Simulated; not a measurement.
# B₂F₄H₄N₂: a spread of methods and bases, part 2 of 2

Gaussian basis; the settings change from run to run. The steps go on from the part before.

### Step 9. revPBE0/def2-TZVPP

Options: density fitting with cc-pVTZ-jkfit, a grid of angular degree 23, finite nuclei, a point charge of 0.50 e beside it, D4 dispersion.

in.yaml reads:

```yaml
crystal:
  periodic: [false, false, false]
  atoms:
    - {symbol: F, position_ang: [0.729739, -0.635767, 1.945419]}
    - {symbol: B, position_ang: [0.750946, -0.588213, 0.584158]}
    - {symbol: F, position_ang: [1.741433, -1.300384, -0.022029]}
    - {symbol: N, position_ang: [0.694722, 0.916948, 0.046462]}
    - {symbol: B, position_ang: [-0.737535, 0.578652, -0.579630]}
    - {symbol: F, position_ang: [-1.729504, 1.292103, 0.022638]}
    - {symbol: F, position_ang: [-0.712811, 0.623589, -1.940910]}
    - {symbol: N, position_ang: [-0.682630, -0.925645, -0.039377]}
    - {symbol: H, position_ang: [0.679871, 1.622722, 0.773115]}
    - {symbol: H, position_ang: [1.408048, 1.147126, -0.635106]}
    - {symbol: H, position_ang: [-1.395252, -1.153321, 0.643775]}
    - {symbol: H, position_ang: [-0.670029, -1.632910, -0.764615]}
basis:
  gaussian: {orbitals: def2-TZVPP, fitting: {mean_field: cc-pVTZ-jkfit}, final_grid: {core_spheres: 8, valence_spheres: 7, degree: 23}, nuclear_model: gaussian, point_charges: [{charge: 0.50, position_ang: [5.057, -0.928, -0.571]}]}
hamiltonian: {xc: {name: revPBE0}, dispersion: d4}
output: {forces: true}
```

Command:

```sh
$ dft run in.yaml --threads 4 --pin off --events-out ev --progress --plain --max-ram 11315MiB
```

The program printed:

```text
Functional definition: revPBE0
  name "revPBE0"
  cite "Zhang & Yang, Phys. Rev. Lett. 80, 890 (1998) doi:10.1103/PhysRevLett.80.890"
  cite "Adamo & Barone, J. Chem. Phys. 110, 6158 (1999) doi:10.1063/1.478522"
  cite "Perdew, Burke & Ernzerhof, Phys. Rev. Lett. 77, 3865 (1996) doi:10.1103/PhysRevLett.77.3865"
  parameter a = 0.25
  parameter kappa = 1.245
  parameter beta = 0.06672455060314922
  exchange = (1 - a)*pbe_x(kappa = kappa, mu = beta*pi^2/3) + a*exact_x
  correlation = pbe_c(beta = beta)
752 factors; integrals over basis functions are off by at most 8.3e-1 eV
mean field evaluation 1: about -15264.7358 eV, gradient 7.9e1 eV
mean field evaluation 2: about -15260.8452 eV, gradient 9.2e1 eV
mean field evaluation 4: about -15274.5174 eV, gradient 5.5e-1 eV
mean field evaluation 8: about -15274.5200 eV, gradient 1.7e-2 eV
mean field -15274.52000476 eV, -561.3282567334 hartree, gradient 4.6e-5 eV, S^2 0.000000; 0 other end points of the search recorded, 0 dependent functions left out
the calculation of the forces begins
reference -15274.52005178 eV, -561.3282584613 hartree; 32, 32 occupied and 272, 272 virtual orbitals, 752 factors
Total energy: -15275.13933789 eV, -561.3510168063 hartree
Atom 0 at     0.729739    -0.635767     1.945419 Å, force     0.117906    -0.027337     0.070980 eV/Å
Atom 1 at     0.750946    -0.588213     0.584158 Å, force    -0.601999     0.219012     0.183118 eV/Å
Atom 2 at     1.741433    -1.300384    -0.022029 Å, force     0.554167    -0.218704    -0.220774 eV/Å
Atom 3 at     0.694722     0.916948     0.046462 Å, force     0.321633     0.111397     0.060494 eV/Å
Atom 4 at    -0.737535     0.578652    -0.579630 Å, force    -0.297056     0.058897    -0.063767 eV/Å
Atom 5 at    -1.729504     1.292103     0.022638 Å, force     0.019069     0.021194     0.048444 eV/Å
Atom 6 at    -0.712811     0.623589    -1.940910 Å, force     0.083312    -0.014108    -0.116306 eV/Å
Atom 7 at    -0.682630    -0.925645    -0.039377 Å, force     0.059475    -0.179828     0.024256 eV/Å
Atom 8 at     0.679871     1.622722     0.773115 Å, force    -0.019295    -0.015473    -0.041836 eV/Å
Atom 9 at     1.408048     1.147126    -0.635106 Å, force    -0.132114     0.061278     0.027574 eV/Å
Atom 10 at    -1.395252    -1.153321     0.643775 Å, force     0.025787     0.002675    -0.039598 eV/Å
Atom 11 at    -0.670029    -1.632910    -0.764615 Å, force    -0.057248     0.037962     0.038864 eV/Å
Dipole moment:    -0.119139     0.022653     0.017102 e Å
```

It took 2.6 s on 4 threads of Arm Neoverse V2, shared host.

Largest force 0.666 eV/Å, dipole 0.59 D.

### Step 10. PBE0/cc-pVDZ

Options: unrestricted orbitals, atoms shaken by 0.15 Å, D3(BJ) dispersion, high accuracy.

in.yaml reads:

```yaml
crystal:
  periodic: [false, false, false]
  atoms:
    - {symbol: F, position_ang: [0.835859, -0.795217, 1.759332]}
    - {symbol: B, position_ang: [0.567010, -0.305236, 0.433171]}
    - {symbol: F, position_ang: [1.864495, -1.173295, 0.040949]}
    - {symbol: N, position_ang: [0.779724, 1.032745, 0.181549]}
    - {symbol: B, position_ang: [-0.783601, 0.657719, -0.425496]}
    - {symbol: F, position_ang: [-1.984935, 1.230837, -0.260635]}
    - {symbol: F, position_ang: [-0.418511, 0.778770, -1.840722]}
    - {symbol: N, position_ang: [-0.523174, -0.664396, 0.106627]}
    - {symbol: H, position_ang: [1.011704, 1.426762, 0.806969]}
    - {symbol: H, position_ang: [1.350401, 1.317383, -0.723706]}
    - {symbol: H, position_ang: [-1.464468, -1.163709, 0.484097]}
    - {symbol: H, position_ang: [-0.873250, -1.381382, -0.807322]}
basis:
  gaussian: {orbitals: cc-pVDZ}
magnetization: {spin_polarized: true, initial_magnetization: 0}
hamiltonian: {xc: {name: PBE0}, dispersion: d3bj}
accuracy: high
```

The command is unchanged.

The program printed:

```text
Functional definition: PBE0
  name "PBE0"
  cite "Adamo & Barone, J. Chem. Phys. 110, 6158 (1999) doi:10.1063/1.478522"
  cite "Perdew, Burke & Ernzerhof, Phys. Rev. Lett. 77, 3865 (1996) doi:10.1103/PhysRevLett.77.3865"
  parent pbe
  parameter a = 0.25
  parameter kappa = 0.804
  parameter beta = 0.06672455060314922
  exchange = (1 - a)*pbe_x(kappa = kappa, mu = beta*pi^2/3) + a*exact_x
  correlation = pbe_c(beta = beta)
3089 factors; integrals over basis functions are off by at most 3.1e-9 eV
mean field evaluation 1: about -15238.3939 eV, gradient 5.6e1 eV
mean field evaluation 2: about -15230.6541 eV, gradient 7.2e1 eV
mean field evaluation 4: about -15249.9078 eV, gradient 3.2e0 eV
mean field evaluation 8: about -15250.2693 eV, gradient 5.5e-1 eV
mean field evaluation 16: about -15250.2703 eV, gradient 1.0e-4 eV
mean field -15250.27031866 eV, -560.4370972061 hartree, gradient 3.8e-8 eV, S^2 0.000000; 0 other end points of the search recorded, 0 dependent functions left out
reference -15250.27032129 eV, -560.4370973029 hartree; 32, 32 occupied and 100, 100 virtual orbitals, 3089 factors
Total energy: -15250.48566909 eV, -560.4450111888 hartree
```

Wall time 7.5 s (4 threads of Arm Neoverse V2, shared host); peak memory 0.99 GiB.

⟨S²⟩ 0.000.

### Step 11. All runs side by side

```csv
level,charge,multiplicity,geometry,functions,energy (eV),time
PBE/6-31++G**,0,3,relaxed,176,-15252.972,26 s
LC-wPBE/def2-TZVPP,0,1,relaxed,304,-15273.437,4 s
wB97M-V/cc-pVDZ,-1,2,relaxed,132,-15268.718,22 s
HSE06/cc-pVDZ,0,1,shaken,132,-15259.572,1.4 s
RPA/pcseg-2,0,1,relaxed,296,-15259.757,6 s
B2PLYP/6-31G,0,1,shaken,80,-15251.154,1.3 s
HF/aug-cc-pVTZ,-1,2,relaxed,460,-15209.382,60 s
revPBE0/def2-TZVPP,0,1,"relaxed, point charge",304,-15275.139,2.6 s
PBE0/cc-pVDZ,0,1,shaken,132,-15250.486,7.5 s
```

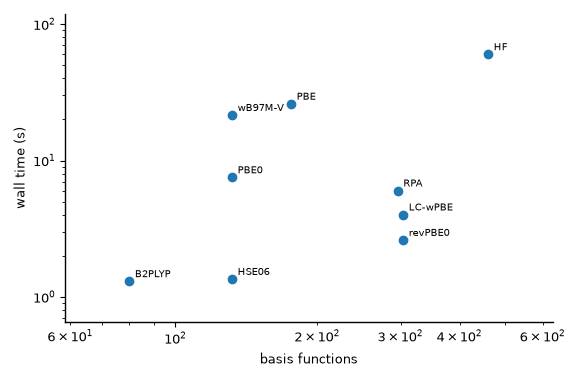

Wall time against the number of basis functions (shared host).

### Step 12. What came out

What follows sums up all 2 parts.

| quantity | value |
| --- | --- |
| runs | 9 |
| quickest | B2PLYP/6-31G, 1.3 s |
| slowest | HF/aug-cc-pVTZ, 60 s |
| spread of total energies, same state and geometry | 13.7 eV |

In words: Run time spans a factor of 46, from B2PLYP/6-31G to HF/aug-cc-pVTZ. The jobs differ in tasks and options as well as level. The totals spread over 14 eV; they can't be compared across methods or bases. At the PBE0-D4/def2-TZVP geometry and in the same state, the sound runs without point charges leave forces up to 0.32 eV/Å (LC-wPBE/def2-TZVPP).
